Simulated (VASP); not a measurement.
# InSe: structure and properties in VASP, part 2 of 6

Wanted: the relaxed cell of InSe and its properties. The start is a cell from a database of measured crystal structures.

VASP 6.6.1, plane waves and PAW; the level of theory is named at each step.

So far, gap on the k-mesh (eV): step 2 (full relaxation (PBEsol + D3(BJ))) 0.321. The relaxed cell has a = 3.963, c = 24.180 Å (conventional setting).

The database entry behind the starting cell differs from later determinations by our own check (c about 1.5 % long), so it need not match the best structure at ambient conditions.

## 3. Second relaxation

Level of this step: PBEsol with D3(BJ); plane waves and PAW (In_d, Se) (VASP).

The basis stayed that of the start cell while the cell moved. A rerun from the cell reached resets it; the error of the finite cutoff stays.

INCAR

```
SYSTEM = InSe
PREC = Accurate
ENCUT = 400
EDIFF = 1E-06
NELM = 100
ISMEAR = 0
SIGMA = 0.05
LREAL = .FALSE.
ALGO = Normal
GGA = PS
IVDW = 12
NBANDS = 25
LORBIT = 11
LWAVE = .FALSE.
LCHARG = .FALSE.
KPAR = 4
IBRION = 2
NSW = 60
ISIF = 3
EDIFFG = -0.01
```

POSCAR

```
InSe
1.0
   -3.9631158903      0.0000000000      0.0000000000
    1.9815579452     -3.4321590392      0.0000000000
    1.9815579452      1.1440530131      8.0598932025
In Se
2 2
Direct
    0.9976936643      0.9988468322      0.9965404965
    0.2251099245      0.1125549623      0.3376648868
    0.2241818392      0.6120909196      0.8362727588
    0.6650145719      0.8325072860      0.4975218579
```

KPOINTS

```
Automatic mesh
0
Gamma
6 6 6
0 0 0
```

The projector-augmented-wave data sets are In_d and Se (PBE family, release 64).

Launch:

```bash
mpirun -np 4 vasp_std
```

The program printed:

```text
[banner, memory and clock lines left out]
running    4 mpi-ranks, on    1 nodes
 distrk:  each k-point on    1 cores,    4 groups
 distr:  one band on    1 cores,    1 groups

 POSCAR found type information on POSCAR InSe
 POSCAR found :  2 types and       4 ions
 [... a notice as in an earlier step ...]

 LDA part: xc-table for (Slater+PW92), standard interpolation
 POSCAR, INCAR and KPOINTS ok, starting setup
 FFT: planning ... GRIDC
 FFT: planning ... GRID_SOFT
 FFT: planning ... GRID
 WAVECAR not read
 entering main loop
       N       E                     dE             d eps       ncg     rms          rms(c)
DAV:   1     0.306262825561E+03    0.30626E+03   -0.15193E+04  1600   0.141E+03
DAV:   2     0.167915421536E+02   -0.28947E+03   -0.28371E+03  1685   0.364E+02
DAV:   3    -0.147993469613E+02   -0.31591E+02   -0.31059E+02  2088   0.137E+02
DAV:   4    -0.159574635539E+02   -0.11581E+01   -0.11563E+01  1846   0.289E+01
DAV:   5    -0.160096822655E+02   -0.52219E-01   -0.52213E-01  2623   0.540E+00    0.680E+00
DAV:   6    -0.155849988460E+02    0.42468E+00   -0.93163E-01  2170   0.167E+01    0.411E+00
DAV:   7    -0.155517003376E+02    0.33299E-01   -0.34321E-01  2301   0.479E+00    0.111E+00
DAV:   8    -0.155482228512E+02    0.34775E-02   -0.30864E-02  2434   0.203E+00    0.584E-01
DAV:   9    -0.155481605747E+02    0.62276E-04   -0.46308E-03  1896   0.470E-01    0.139E-01
DAV:  10    -0.155481704510E+02   -0.98763E-05   -0.31025E-04  2429   0.143E-01    0.695E-02
DAV:  11    -0.155482175260E+02   -0.47075E-04   -0.10715E-04  1929   0.103E-01    0.182E-02
DAV:  12    -0.155482137321E+02    0.37939E-05   -0.14409E-05  2605   0.506E-02    0.127E-02
DAV:  13    -0.155482150705E+02   -0.13383E-05   -0.27085E-06  1459   0.100E-02    0.682E-03
DAV:  14    -0.155482153764E+02   -0.30594E-06   -0.11007E-06  1189   0.156E-02
   1 F= -.16784479E+02 E0= -.16784479E+02  d E =-.167845E+02
 curvature:   0.00 expect dE= 0.000E+00 dE for cont linesearch  0.000E+00
 trial: gam= 0.00000 g(F)=  0.405E-05 g(S)=  0.316E-04 ort = 0.000E+00 (trialstep = 0.100E+01)
 search vector abs. value=  0.357E-04
 bond charge predicted
       N       E                     dE             d eps       ncg     rms          rms(c)
DAV:   1    -0.155474123449E+02    0.80273E-03   -0.79589E-03  1960   0.136E+00    0.107E-01
DAV:   2    -0.155471724503E+02    0.23989E-03   -0.65295E-04  1945   0.442E-01    0.402E-02
DAV:   3    -0.155471271428E+02    0.45307E-04   -0.14904E-04  2135   0.195E-01    0.162E-02
DAV:   4    -0.155471272596E+02   -0.11674E-06   -0.11681E-05  1728   0.248E-02    0.854E-03
DAV:   5    -0.155471274204E+02   -0.16084E-06   -0.75129E-07   977   0.151E-02
   2 F= -.16784489E+02 E0= -.16784489E+02  d E =-.100049E-04
 trial-energy change:   -0.000010  1 .order   -0.000011   -0.000036    0.000014
 step:   0.7202(harm=  0.7202)  dis= 0.00027  next Energy=   -16.784492 (dE=-0.128E-04)
 reached required accuracy - stopping structural energy minimisation
```

Elapsed: 38 s, on 4 MPI ranks of AMD EPYC 7R43, shared host; peak memory 0.83 GiB.

Parts of OUTCAR (step 3):

```text
  LATTYP: Found a trigonal (rhomboedric) cell.
 ALAT       =     8.3783833538
 COS(alpha) =     0.8881275643

The static configuration has the point symmetry C_3v.

 Found     32 irreducible k-points:

   dimension x,y,z NGX =    28 NGY =   28 NGZ =   56
   dimension x,y,z NGXF=    56 NGYF=   56 NGZF=  112

   ENCUT  =  400.0 eV  29.40 Ry    5.42 a.u.   6.46  6.46 13.66*2*pi/ulx,y,z

   NELECT =      38.0000    total number of electrons

 Edisp (eV)   -1.23626

 E-fermi :   4.8637

 k-point     1 :       0.0000    0.0000    0.0000
  band No.  band energies     occupation
    ...
     15       2.8401      2.00000
     16       3.2282      2.00000
     17       3.2282      2.00000
     18       3.4707      2.00000
     19       3.4707      2.00000
     20       6.6237      0.00000
     21       6.7657      0.00000
     22       8.9888      0.00000
     23       8.9888      0.00000
     24       9.5724      0.00000
    ...

 k-point     2 :       0.1667    0.0000    0.0000
  band No.  band energies     occupation
    ...
     15       1.7460      2.00000
     16       2.8148      2.00000
     17       2.8262      2.00000
     18       3.2531      2.00000
     19       3.6309      2.00000
     20       6.6761      0.00000
     21       7.3603      0.00000
     22       8.3895      0.00000
     23       9.2227      0.00000
     24       9.3127      0.00000
    ...

 Edisp (eV)   -1.23736

  Total       0.02837     0.02837     0.00685    -0.00000     0.00000     0.00000
  in kB       0.41503     0.41503     0.10015    -0.00000     0.00000     0.00000
  external pressure =        0.31 kB  Pullay stress =        0.00 kB

  energy-cutoff  :      400.00
  volume of cell :      109.54
      direct lattice vectors                 reciprocal lattice vectors
    -3.962536059 -0.000000000  0.000000000    -0.252363634 -0.145702212  0.082762229
     1.981268030 -3.431656891 -0.000000000     0.000000000 -0.291404424  0.041381115
     1.981268030  1.143885630  8.055204300     0.000000000  0.000000000  0.124143344

 POSITION                                       TOTAL-FORCE (eV/Angst)
 -----------------------------------------------------------------------------------
      0.00000     -2.28777      8.02720         0.000000      0.000000      0.000224
      0.00000     -0.00000      2.71986        -0.000000     -0.000000     -0.000908
      1.98127     -1.14389      6.73673        -0.000000     -0.000000     -0.002892
      0.00000     -2.28777      4.00749         0.000000      0.000000      0.003576
 -----------------------------------------------------------------------------------
    total drift:                                0.000020      0.000012      0.001982

  FREE ENERGIE OF THE ION-ELECTRON SYSTEM (eV)
  ---------------------------------------------------
  free  energy   TOTEN  =       -16.7844891270 eV

  energy  without entropy=      -16.7844891181  energy(sigma->0) =      -16.78448912

 total charge
# of ion       s       p       d       tot
------------------------------------------
    1        0.861   0.697   9.888  11.445
    2        0.860   0.700   9.887  11.447
    3        1.478   2.330   0.026   3.834
    4        1.477   2.331   0.027   3.835
--------------------------------------------------
tot          4.676   6.057  19.828  30.561

[... 3 parts as in an earlier step ...]

[... 7 further parts left out ...]
```

Little changed from the start: no atom moved by 0.005 Å and no cell edge by 0.1 %.

Numbers from this step:

* free energy (TOTEN): -16.78 eV
* Fermi energy: 4.864 eV
* pressure: 0.03101 GPa
* SCF cycles over all ionic steps: 19
* gap on the k-mesh: 0.3207 eV
* least direct gap on the k-mesh: 0.3207 eV

It ends with a largest force of 0.004 eV/Å and a pressure of 0.03 GPa. The volume moved by only 0.09 %, so the volume is settled.

## 4. Single point with fields (PBEsol + D3(BJ))

A single point on the relaxed cell gives a clean self-consistent state, with density, ELF and potential written out.

Edit INCAR of step 3 so:

```diff
@@ -14,7 +14,5 @@
 LWAVE = .FALSE.
-LCHARG = .FALSE.
-KPAR = 4
-IBRION = 2
-NSW = 60
-ISIF = 3
-EDIFFG = -0.01
+LCHARG = .TRUE.
+ISIF = 2
+LELF = .TRUE.
+LVHAR = .TRUE.
```

POSCAR

```
InSe
1.0
   -3.9625360591      0.0000000000      0.0000000000
    1.9812680296     -3.4316568907      0.0000000000
    1.9812680296      1.1438856303      8.0552042999
In Se
2 2
Direct
    0.9976821960      0.9988410980      0.9965232940
    0.2251019856      0.1125509928      0.3376529784
    0.2242133722      0.6121066861      0.8363200583
    0.6650024462      0.8325012231      0.4975036693
```

KPOINTS is that of step 3.

Launch:

```bash
mpirun -np 4 vasp_std
```

The program printed:

```text
[banner, memory and clock lines left out]
running    4 mpi-ranks, on    1 nodes
 distrk:  each k-point on    4 cores,    1 groups
 distr:  one band on    1 cores,    4 groups

 POSCAR found type information on POSCAR InSe
 POSCAR found :  2 types and       4 ions
 [... a notice as in an earlier step ...]

 LDA part: xc-table for (Slater+PW92), standard interpolation
|                                                                             |
|           W    W    AA    RRRRR   N    N  II  N    N   GGGG   !!!           |
|           W    W   A  A   R    R  NN   N  II  NN   N  G    G  !!!           |
|           W    W  A    A  R    R  N N  N  II  N N  N  G       !!!           |
|           W WW W  AAAAAA  RRRRR   N  N N  II  N  N N  G  GGG   !            |
|           WW  WW  A    A  R   R   N   NN  II  N   NN  G    G                |
|           W    W  A    A  R    R  N    N  II  N    N   GGGG   !!!           |
|                                                                             |
|     The number of bands has been changed from the values supplied in        |
|     The orbitals not found in the WAVECAR file will be initialized with     |
|     random numbers, which is usually adequate. For correlated               |
|     calculations, however, you should redo the groundstate calculation.     |
|     I found NBANDS = 25. Now, NBANDS = 28.                                  |
|                                                                             |

 POSCAR, INCAR and KPOINTS ok, starting setup
 FFT: planning ... GRIDC
 FFT: planning ... GRID_SOFT
 FFT: planning ... GRID
 WAVECAR not read
 entering main loop
       N       E                     dE             d eps       ncg     rms          rms(c)
DAV:   1     0.314484236464E+03    0.31448E+03   -0.14840E+04  1792   0.127E+03
DAV:   2     0.201302963390E+02   -0.29435E+03   -0.28411E+03  1820   0.344E+02
DAV:   3    -0.145308371389E+02   -0.34661E+02   -0.34089E+02  2268   0.132E+02
DAV:   4    -0.159457115901E+02   -0.14149E+01   -0.14115E+01  2144   0.278E+01
DAV:   5    -0.160083929945E+02   -0.62681E-01   -0.62672E-01  2692   0.550E+00    0.681E+00
DAV:   6    -0.155846283782E+02    0.42376E+00   -0.76597E-01  2552   0.150E+01    0.412E+00
DAV:   7    -0.155504160671E+02    0.34212E-01   -0.30938E-01  2532   0.424E+00    0.112E+00
DAV:   8    -0.155470777857E+02    0.33383E-02   -0.27919E-02  2768   0.178E+00    0.562E-01
DAV:   9    -0.155470330186E+02    0.44767E-04   -0.45067E-03  2240   0.450E-01    0.140E-01
DAV:  10    -0.155470488560E+02   -0.15837E-04   -0.27008E-04  2408   0.121E-01    0.698E-02
DAV:  11    -0.155470936097E+02   -0.44754E-04   -0.89143E-05  2292   0.841E-02    0.184E-02
DAV:  12    -0.155470899931E+02    0.36166E-05   -0.13502E-05  2728   0.419E-02    0.140E-02
DAV:  13    -0.155470916809E+02   -0.16878E-05   -0.28645E-06  1748   0.867E-03    0.690E-03
DAV:  14    -0.155470919495E+02   -0.26856E-06   -0.10599E-06  1496   0.141E-02
   1 F= -.16784454E+02 E0= -.16784454E+02  d E =-.888818E-08
```

Wall time 37 s (4 MPI ranks); peak memory 0.5 GiB.

OUTCAR, selected parts (step 4):

```text
  LATTYP: Found a trigonal (rhomboedric) cell.
 ALAT       =     8.3737813235
 COS(alpha) =     0.8880373347

The static configuration has the point symmetry C_3v.

 Found     32 irreducible k-points:

   k-points           NKPTS =     32   k-points in BZ     NKDIM =     32   number of bands    NBANDS=     28

   NELECT =      38.0000    total number of electrons

 E-fermi :   4.8636

 k-point     1 :       0.0000    0.0000    0.0000
  band No.  band energies     occupation
    ...
     15       2.8401      2.00000
     16       3.2281      2.00000
     17       3.2281      2.00000
     18       3.4706      2.00000
     19       3.4706      2.00000
     20       6.6237      0.00000
     21       6.7656      0.00000
     22       8.9888      0.00000
     23       8.9888      0.00000
     24       9.5724      0.00000
    ...

 k-point     2 :       0.1667   -0.0000    0.0000
  band No.  band energies     occupation
    ...
     15       1.7460      2.00000
     16       2.8147      2.00000
     17       2.8261      2.00000
     18       3.2530      2.00000
     19       3.6309      2.00000
     20       6.6761      0.00000
     21       7.3603      0.00000
     22       8.3895      0.00000
     23       9.2227      0.00000
     24       9.3127      0.00000
    ...

 Edisp (eV)   -1.23736

  Total       0.01956     0.01956     0.00554    -0.00000     0.00000     0.00000
  in kB       0.28614     0.28614     0.08101    -0.00000     0.00000     0.00000
  external pressure =        0.22 kB  Pullay stress =        0.00 kB

  energy-cutoff  :      400.00
  volume of cell :      109.54
      direct lattice vectors                 reciprocal lattice vectors
    -3.962536059  0.000000000  0.000000000    -0.252363634 -0.145702212  0.082762229
     1.981268030 -3.431656891  0.000000000     0.000000000 -0.291404424  0.041381115
     1.981268030  1.143885630  8.055204300     0.000000000  0.000000000  0.124143344

 POSITION                                       TOTAL-FORCE (eV/Angst)
 -----------------------------------------------------------------------------------
      0.00000     -2.28777      8.02720        -0.000000     -0.000000     -0.000537
      0.00000      0.00000      2.71986        -0.000000     -0.000000     -0.001216
      1.98127     -1.14389      6.73673        -0.000000     -0.000000     -0.002272
      0.00000     -2.28777      4.00749         0.000000      0.000000      0.004025
 -----------------------------------------------------------------------------------
    total drift:                                0.000020      0.000012     -0.000285

  FREE ENERGIE OF THE ION-ELECTRON SYSTEM (eV)
  ---------------------------------------------------
  free  energy   TOTEN  =       -16.7844536561 eV

  energy  without entropy=      -16.7844536472  energy(sigma->0) =      -16.78445365

[... 5 parts as in an earlier step ...]

[... 6 further parts left out ...]
```

This step gave:

| Quantity | Value |
| --- | --- |
| SCF cycles | 14 |
| bands | 28 |
| pressure | 0.02178 GPa |
| gap on the k-mesh | 0.3208 eV |
| least direct gap on the k-mesh | 0.3208 eV |

Valence electrons inside each PAW sphere by angular momentum. Sphere charges, by row:

```csv
atom,s (e),p (e),d (e),tot (e)
In1,0.861,0.697,9.888,11.45
In2,0.86,0.7,9.887,11.45
Se3,1.478,2.33,0.026,3.834
Se4,1.477,2.331,0.027,3.835
```

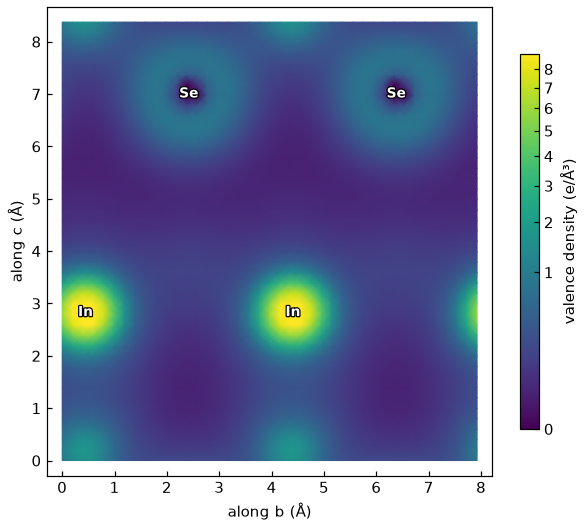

Valence density in the bc plane of the cell as run, not the conventional one, at fractional x = 0.224, with atoms of In and Se within 0.2 Å of it. It is the smooth field of the valence electrons, not physical close to the nuclei. The colour scale is stretched toward low values.

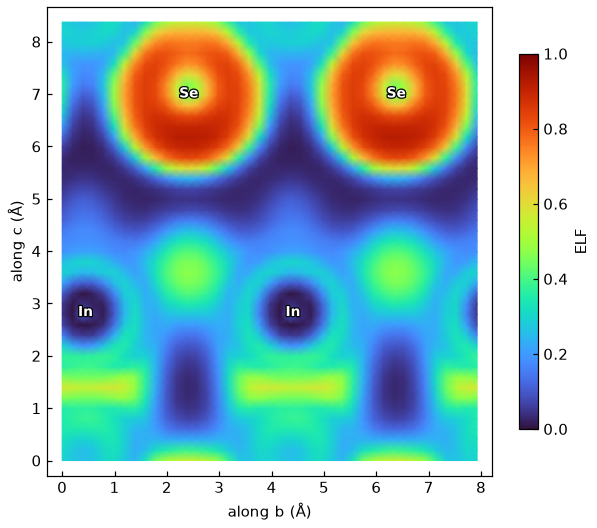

ELF in the bc plane of the cell as run, not the conventional one, at fractional x = 0.224, with atoms of In and Se within 0.2 Å of it. It is the smooth field of the valence electrons, not physical close to the nuclei.

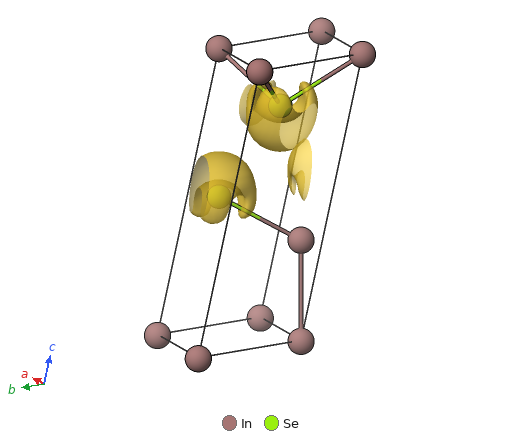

Surface of ELF = 0.84. Drawn on the cell as run, not the conventional one. Bonds to atoms that aren't drawn are left out.

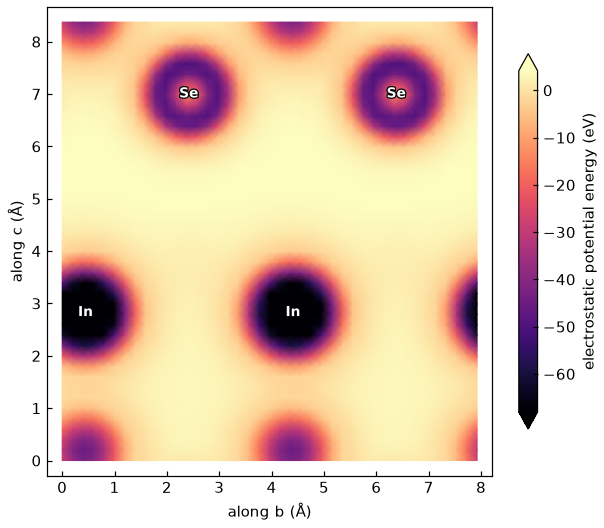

Electrostatic potential energy in the bc plane of the cell as run, not the conventional one, at fractional x = 0.224, with atoms of In and Se within 0.2 Å of it. With pseudopotentials it is smooth inside the atoms' cores, unlike the true potential.

In this run the pressure is 0.02 GPa, small enough to go on.

(Part 2 of 6 ends here.)

[Lines on the potential files, build, host, timing and source positions are cut from VASP's logs without a mark.]

[Logs are printed without paths, hosts, clocks, repeated set-up lines and the standing remarks that a program may print on its own settings, such as how far it seeks lower states.]

[Hosts, paths, dates, database ids (printed as entryN), source tags and the programs' standing remarks are cut or masked in the printed files.]

[A measured line is paired with the nearest computed mode of its activity, which favours agreement.]

[In band tables of VASP the shares of atoms and orbitals are scaled to a sum of 1 inside the atoms' spheres.]
